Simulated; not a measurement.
# Charge state −1 of Th_Si in ThSiO4 (I4_1/amd), part 2 of 2

How does the lattice of ThSiO4 (I4_1/amd) respond to Th_Si at charge −1, and which states lie at the filling edge? The model is a cell of 48 host atoms with 1 Si taken out and 1 Th put in.

Plane-wave PAW DFT, PBEsol; relaxation and single points of a defect supercell at fixed charge in a uniform background.

So far: Set-up; Relaxing the atoms, PBEsol.

## Step 2: Relaxing the atoms, PBEsol (continued)

Level of this step: plane-wave PAW DFT, PBEsol; relaxation of all atoms of a defect supercell at fixed charge in a uniform background.

Relaxation path:

| step | energy less that of the first step (eV) | largest force component (eV/Å) |
| --- | --- | --- |
| 1 | 0.0000 | 26.5050 |
| 2 | -17.2751 | 11.7820 |
| 3 | -25.6316 | 3.3869 |
| 4 | -27.7339 | 0.7740 |
| 5 | -28.0759 | 0.4872 |
| 6 | -28.1300 | 0.1139 |
| 7 | -28.1325 | 0.0422 |
| 8 | -28.1326 | 0.0039 |

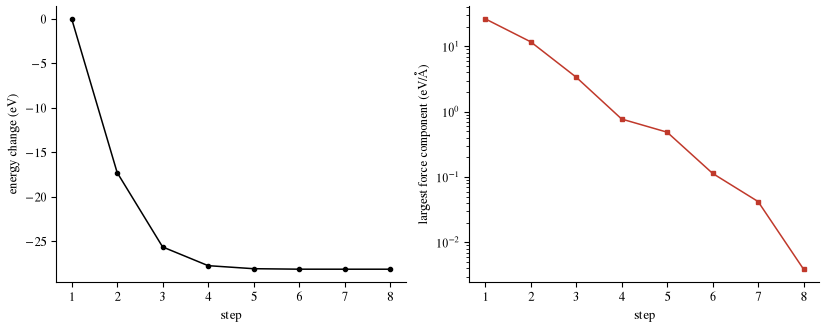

Energy and largest force along the relaxation.

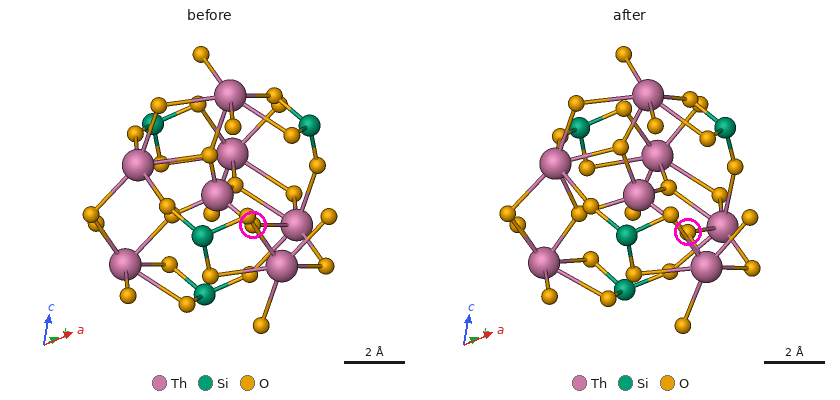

Before and after: the atoms that start within 5 Å of the centre. O31, which moves most, is ringed if it is among them.

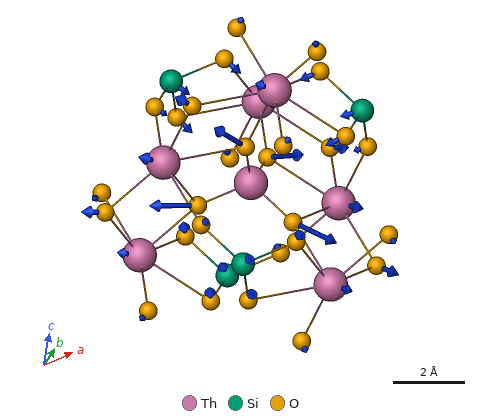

Displacements in the relaxation from the typed sites near the centre, exaggerated, the mean shift taken out; the longest in the cell stands for 0.55 Å.

The atoms that moved most (Å, from the sites as typed, ahead of the random displacement, the mean shift of all atoms taken out):

| atom | dx | dy | dz | length |
| --- | --- | --- | --- | --- |
| O31 | -0.161 | -0.010 | 0.524 | 0.548 |
| O34 | 0.006 | -0.161 | -0.524 | 0.548 |
| O47 | -0.007 | 0.161 | -0.524 | 0.548 |
| O18 | 0.161 | 0.009 | 0.524 | 0.548 |
| O25 | 0.000 | -0.057 | -0.229 | 0.236 |
| O40 | -0.057 | 0.001 | 0.229 | 0.236 |
| O43 | 0.057 | 0.000 | 0.229 | 0.236 |
| O22 | 0.000 | 0.056 | -0.229 | 0.236 |

The largest force component ends at 0.0039 eV/Å, within the tolerance of 0.02 eV/Å. The energy fell by 28.13 eV, counted from the randomly displaced start.

Neighbours of Th11 at the end:

| atom | distance (Å) |
| --- | --- |
| O31 | 2.124 |
| O47 | 2.124 |
| O34 | 2.124 |
| O18 | 2.124 |
| Th2 | 3.364 |
| Th4 | 3.364 |
| O38 | 3.400 |
| O24 | 3.400 |
| O41 | 3.400 |
| O27 | 3.400 |

## Step 3: Single point on the relaxed structure

Defect states can disperse in a cell of this size, so the energy is taken again at a 2×2×2 shifted mesh, on the relaxed structure. This run also reports how far each state near the gap is spread, and the spin density at the nuclei.

The sampling is now a 2×2×2 shifted mesh.

The input, qm1_M1.point/input.yaml:

```yaml
crystal:
  checkpoint: "../qm1_M1.relax.run"
  host: checkpoint
total_charge: -1
basis:
  ecutwfc: 420
  xc_grid: 2
hamiltonian:
  xc: pbesol
kpoints:
  mp_grid: { grid: [2, 2, 2], shift: [0.5, 0.5, 0.5] }
magnetization:
  spin_polarized: true
  initial_magnetization: 1
  spin_locking: { lock_magnetization: hard }
scf:
  occupations: { method: fermi_dirac, width: 0.01 }
  max_iter: 80
output:
  forces: true
  eigenvalues: true
  charged_corrections:
    epsilon: [3.7, 3.7, 3.93]
    static_epsilon: [13.47, 13.47, 11.97]
    defect_position: [0.5, 0.5, 0.5]
  eigenstates: { localisation: true }
  populations: true
  efg: {}
  band_densities: [{ bands: [v1, v1] }, { bands: [c1, c1] }]
  write_density: true
  write_potential: true
  volumetric_format: npy
  elf: true
checkpoint:
  read: "../qm1_M1.relax.run"
  write: "../qm1_M1.point.run"
  compress: false
  write_wavefunctions: false
  write_every: 100000
```

The run is started by

```sh
dft run input.yaml --threads 4 --pin off --max-ram 7536MiB --backend cpu --events-out ev --progress --plain --runs-dir out
```

Numbers of over 12 decimals in the logs are rounded to 6 here.

Log:

```text
[...]
crystal.checkpoint: the structure is that of <dir>, a `relax` run, at its step 8: its result, under pbesol at a charge of -1 e; 48 atoms read, 0 with a starting moment; crystal.structure_sha256 for this input is
Th: projections on atomic orbitals take those of the free atom [Xe 4f14 5d10] 5f0 6s2 6p6 6d2 7s2, of charge +0.00 (hamiltonian.pseudopotentials.projection_atoms); [...]
Th: output.efg is read without spin–orbit coupling, which moves field gradients at and beside such atoms by some per cent and up to a factor of two; PAW files take it under magnetization.noncollinear and magnetization.spin_orbit
[...]
Crystal: 48 atoms, lattice volume = 640.664 Å³
Basis set: ecut = 420 eV, 12505 PW (Γ), exchange–correlation on 128×128×144 points (8 copies of the dense FFT grid, shifted against one another)
Bands: 213, of which v1, the nominal top of the filled ones, is band 165 counted from 1 (164 counted from 0)
Symmetry: 1 space group operations
[...]
k-points: 4 of 8 (time reversal used)
[...]
Starting moments: Σ|m| = 1 μB on 48 of 48 sites; this step starts from the density that it was given
[...]
iter 1 solved again at ethr=1.78e-5 eV; its pass at ethr=3.10e-3 eV (dr2=5.86e-2 eV) is discarded
[...]
SCF iter   9: F=-139870.174847 eV  HF=-139870.174847 eV  |F-HF|=2.91e-9  |Δ(HF+E_count)|=   3.51e-8  Δρ=4.90e-7 (↑4.90e-7 ↓4.80e-7)  dr2=6.96e-9  dr2_m=1.79e-10  M=1.000 μB ∫|m|=1.061 μB  ethr=3.04e-11  ⟨swp⟩=18.5  Hψ=12778  notcnv=0
SCF 1 converged in 9 iterations: F = -139870.174847 eV  dr2 = 6.96e-9
[...]
SCF converged after 9 iterations
Stability checked in part: among states of this total moment the steps that led to this state did not find it unstable. No probe was made; neither looks for a lower state of another moment (fixed_total_moment; see scf.lower_state_search)
Magnetization: 1.0000 μB (165.0000 up, 164.0000 down)
Absolute magnetization: 1.0600 μB (∫|ρ↑−ρ↓|, with the PAW one-centre terms)
[...]
Per-site moments (μB) at R_I (Å): [(0.017196, 0.963716), (0.018807, 0.943339), (0.015392, 0.963747), [... 45 left out ...]
Free energy (F): -139870.174847 eV
[...]
Internal energy: -139870.174842 eV  (E = F + TS)
E sigma→0 (E₀):  -139870.174845 eV
Entropy (-TS):   -0.000005 eV (-0.000 meV/atom)
Fermi energy:    13.289118 (↑ 13.352410, ↓ 10.913031) eV
[...]
--- Forces (eV/Å), atoms counted from 1 ---
  atom   1  Th     0.00008602     0.00008421     0.00027233
  atom   2  Th     0.00156467     0.00072474     0.16744225
  [... 1 atom left out ...]
  atom   4  Th    -0.00088918    -0.00122168    -0.16773388
  [... 6 atoms left out ...]
  atom  11  Th    -0.00081845     0.00212885    -0.00007660
  [... 6 atoms left out ...]
  atom  18  O      0.07162704    -0.00422467     0.09116460
  [... 5 atoms left out ...]
  atom  24  O     -0.00096819    -0.01480184     0.07218215
  [... 2 atoms left out ...]
  atom  27  O      0.00070485     0.01538213     0.07118712
  [... 3 atoms left out ...]
  atom  31  O     -0.06718632     0.00325632     0.08941331
  [... 2 atoms left out ...]
  atom  34  O      0.00226790    -0.07167436    -0.09069479
  [... 6 atoms left out ...]
  atom  41  O     -0.01445894    -0.00002586    -0.07075124
  [... 5 atoms left out ...]
  atom  47  O     -0.00177757     0.06682536    -0.08851465
  [... 1 atom left out ...]
  max |Σ_I F_I| component: 3.92e-7 eV/Å
--- PAW observables at the nuclei: V_zz in 10²¹ V/m², potentials from the cell's mean, atoms counted from 1 ---
  [... 2 lines on atoms farther from the defect left out ...]
  atom   2  Th V_zz =   -44.809252   η = 0.3303   by run symmetry: allowed
            electrostatic potential = -20416.481874 V   contact ρ = 31035291.817993 e/Å³   contact ρ_s (e/Å³): all electrons +1.658950, valence +2.038533
  [... 2 lines on atoms farther from the defect left out ...]
  atom   4  Th V_zz =   -44.802223   η = 0.3302   by run symmetry: allowed
[...]
atom  11  Th V_zz =  -102.666996   η = 0.0050   by run symmetry: allowed
[...]
atom  18  O  V_zz =    -1.493526   η = 0.0199   by run symmetry: allowed
[...]
atom  24  O  V_zz =    +5.023782   η = 0.1807   by run symmetry: allowed
[...]
atom  27  O  V_zz =    +5.023234   η = 0.1802   by run symmetry: allowed
[...]
atom  31  O  V_zz =    -1.495284   η = 0.0218   by run symmetry: allowed
[...]
atom  34  O  V_zz =    -1.493569   η = 0.0220   by run symmetry: allowed
[...]
atom  41  O  V_zz =    +5.022659   η = 0.1802   by run symmetry: allowed
[...]
atom  47  O  V_zz =    -1.495043   η = 0.0222   by run symmetry: allowed
[...]
F Makov-Payne    = n/a  (the rows are of the electrons' constant alone; dft place-levels tells what screens the charge)
[...]
--- Band table (eV; the first three rows and the last of 8) ---
[...]
[... further k-points left out ...]
--- Löwdin populations: 48 sites ---
  site symbol       q [e]    m [muB]
     0     Th     10.8629     0.0468
     1     Th     10.9609     0.0417
  [... 1 atom left out ...]
     3     Th     10.9609     0.0417
  [... 6 atoms left out ...]
    10     Th     11.2612     0.5588
  [... 6 atoms left out ...]
    17      O      6.3666    -0.0035
  [... 5 atoms left out ...]
    23      O      6.6351     0.0047
  [... 2 atoms left out ...]
    26      O      6.6351     0.0046
  [... 3 atoms left out ...]
    30      O      6.3666    -0.0035
  [... 2 atoms left out ...]
    33      O      6.3666    -0.0035
  [... 6 atoms left out ...]
    40      O      6.6351     0.0046
  [... 5 atoms left out ...]
    46      O      6.3666    -0.0035
  [... 1 atom left out ...]
  spilling = 0.006812 (of n_electrons = 329.000000)
--- Band densities, each state counted as filled ---
  window                                       electrons  max residual (eV)  cut levels
  bands: [v1, v1]                    1.000000 + 1.000000             3.0e-4           0
  bands: [c1, c1]                    1.000000 + 1.000000             3.2e-4           0
```

The job ended after 2.1 min (4 threads of Arm Neoverse V1, shared host; peak memory 3.1 GiB; 7.6 min of CPU time).

In the SCF lines HF is the Harris–Foulkes energy and dr2 the Hartree energy of the density residual, in eV; the loop may stop once dr2 is under the threshold and the program's other checks hold. Hψ counts applications of the Hamiltonian.

Under PBEsol at a 2×2×2 shifted mesh the largest force component on this structure is 0.17 eV/Å, so it isn't at rest in these settings.

States next to the filling edge at the first k-point, on the run's own zero (eigenstates.tsv). The participation number counts the atoms that a state is spread over, of 48; bands count from 0.

| spin | band | energy (eV) | occupation | participation | largest share on | share |
| --- | --- | --- | --- | --- | --- | --- |
| down | 158 | 7.971 | 1.00 | 23.9 | O44 | 0.07 |
| down | 159 | 7.986 | 1.00 | 23.6 | O26 | 0.06 |
| down | 160 | 8.051 | 1.00 | 27.4 | O43 | 0.08 |
| down | 161 | 8.099 | 1.00 | 18.5 | O40 | 0.10 |
| down | 162 | 8.117 | 1.00 | 22.2 | O22 | 0.08 |
| down | 163 | 8.508 | 1.00 | 10.3 | O18 | 0.14 |
| down | 164 | 13.318 | 0.00 | 25.8 | Th11 | 0.12 |
| down | 165 | 13.566 | 0.00 | 14.0 | Th4 | 0.14 |
| down | 166 | 13.638 | 0.00 | 14.1 | Th2 | 0.14 |
| down | 167 | 13.643 | 0.00 | 12.7 | Th7 | 0.13 |
| down | 168 | 13.663 | 0.00 | 13.9 | Th4 | 0.13 |
| up | 159 | 7.980 | 1.00 | 23.6 | O26 | 0.06 |
| up | 160 | 8.044 | 1.00 | 27.6 | O43 | 0.08 |
| up | 161 | 8.092 | 1.00 | 18.5 | O40 | 0.10 |
| up | 162 | 8.111 | 1.00 | 22.3 | O22 | 0.08 |
| up | 163 | 8.480 | 1.00 | 10.5 | O18 | 0.14 |
| up | 164 | 13.060 | 1.00 | 12.3 | Th11 | 0.25 |
| up | 165 | 13.502 | 0.00 | 13.7 | Th4 | 0.14 |
| up | 166 | 13.573 | 0.00 | 13.8 | Th4 | 0.13 |
| up | 167 | 13.611 | 0.00 | 13.3 | Th2 | 0.15 |
| up | 168 | 13.624 | 0.00 | 12.7 | Th4 | 0.15 |
| up | 169 | 13.669 | 0.00 | 14.3 | Th3 | 0.13 |

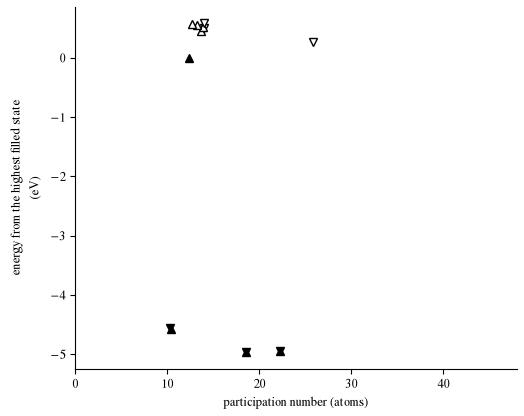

States next to the filling edge at the first k-point: energy against spread. Filled marks are occupied, open marks empty; triangles up and down are the spins.

Under PBEsol at the first k-point of a 2×2×2 shifted mesh, the highest filled state is spin up, spread over 12 of 48 atoms, and the lowest empty one, 0.26 eV above it, is spin down, spread over 26 of 48 atoms.

Valence electrons by atom (Löwdin), nearest atoms first, with the excess over far atoms of the same element, which can also hold differences between inequivalent host sites (the log counts sites from 0):

| atom | distance from the centre (Å) | electrons | excess |
| --- | --- | --- | --- |
| Th11 | 0.01 | 11.261 | 0.364 |
| O18 | 2.12 | 6.367 | -0.279 |
| O34 | 2.12 | 6.367 | -0.279 |
| O31 | 2.13 | 6.367 | -0.279 |
| O47 | 2.13 | 6.367 | -0.279 |
| Th4 | 3.36 | 10.961 | 0.063 |
| Th2 | 3.37 | 10.961 | 0.063 |
| O27 | 3.40 | 6.635 | -0.010 |

The largest moments in the atoms' spheres: Th11 0.12, Th2 0.02, Th4 0.02, Th1 0.02, Th3 0.02, Th8 0.01 μB.

Contact couplings A = (2/3) μ0 ge μB gN μN ρs / (2S h), for each element's most abundant magnetic isotope:

| atom | isotope | distance from the centre (Å) | contact spin density (e/Å³) | A (MHz) |
| --- | --- | --- | --- | --- |
| Th11 | 229Th | 0.01 | 59.9 | 1278.6 |
| Th2 | 229Th | 3.37 | 1.66 | 35.4 |
| Th4 | 229Th | 3.36 | 1.66 | 35.4 |
| Th3 | 229Th | 5.04 | 1.15 | 24.6 |
| O38 | 17O | 3.40 | 0.255 | -22.9 |
| O24 | 17O | 3.40 | 0.255 | -22.9 |
| O41 | 17O | 3.40 | 0.252 | -22.6 |
| O27 | 17O | 3.40 | 0.252 | -22.6 |
| Th1 | 229Th | 5.03 | 1.01 | 21.5 |
| O42 | 17O | 3.67 | 0.223 | -20.0 |

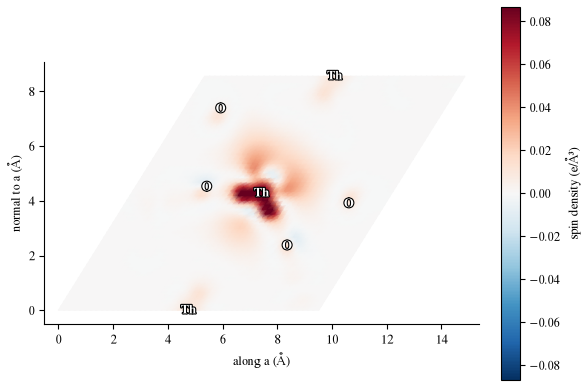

Spin density in the ac plane at fractional y = 0.500, through the centre, with atoms of Th and O within 0.45 Å of it.

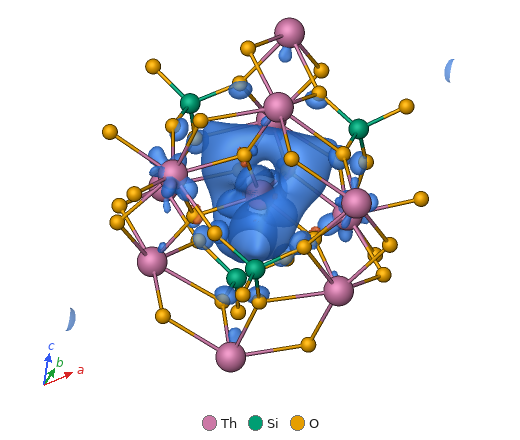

Surfaces of spin density = ±0.0091 e/Å³, which hold about 50 % of the integral of its size. The two colours are the two signs. Atoms within 5.5 Å of the centre are drawn.

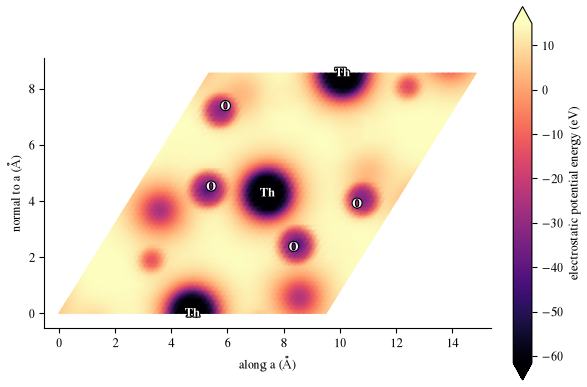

Electrostatic potential energy in the ac plane at fractional y = 0.500, through the centre, with atoms of Th and O within 0.45 Å of it. With pseudopotentials it is smooth inside the atoms' cores, unlike the true potential.

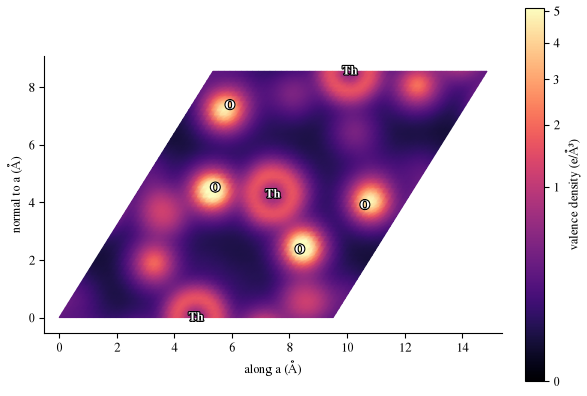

Valence density in the ac plane at fractional y = 0.500, through the centre, with atoms of Th and O within 0.45 Å of it. It is the smooth field of the valence electrons, not physical close to the nuclei. The colour scale is stretched toward low values.

## Step 4: Outcome

| Property | Result |
| --- | --- |
| charge | −1 |
| total moment | 1.00 μB, locked in the input |
| energy gained in the first finished relaxation of this state as set up | 28.13 eV, from the randomly displaced start |
| largest displacement from the ideal sites | 0.55 Å |
| neighbours of Th11 | O 2.12, O 2.12, O 2.12, O 2.12, Th 3.36, Th 3.36, O 3.40, O 3.40, O 3.40, O 3.40 Å |
| move of Th11 off its site | 0.00 Å |
| highest filled state at the first k-point | spin up, spread over 12 of 48 atoms |
| lowest empty state at the first k-point | 0.26 eV above it, spin down, spread over 26 of 48 atoms |

In words: At charge −1 the cell relaxes by 28.13 eV from its start (a figure that depends in part on that start) in its first finished relaxation; after the last one (PBEsol) atoms stand up to 0.55 Å from the ideal sites; at the first k-point the highest filled state is spread over 12 of 48 atoms and the lowest empty one lies 0.26 eV above it. The energy fell by 28.133 eV from the randomly displaced start; against the sites as typed, O31 ends farthest off, by 0.55 Å, once the mean shift is taken out. What this leaves open: PBEsol makes the gap too small and tends to spread out bound carriers; spin–orbit coupling, which can matter with heavy atoms, is left out; force components of up to 0.17 eV/Å remain in a run at the final settings.

[Logs are printed without paths, hosts, clocks, repeated set-up lines and the standing remarks that a program may print on its own settings, such as how far it seeks lower states.]

[Hosts, paths, dates, database ids (printed as entryN), source tags and the programs' standing remarks are cut or masked in the printed files.]

[A defect's name tells the site on which it was built; relaxed atoms can leave that site.]

[For some hosts the program warned that the k-mesh of the response run may be too coarse for force constants and the static dielectric constant; such warnings are not shown here.]
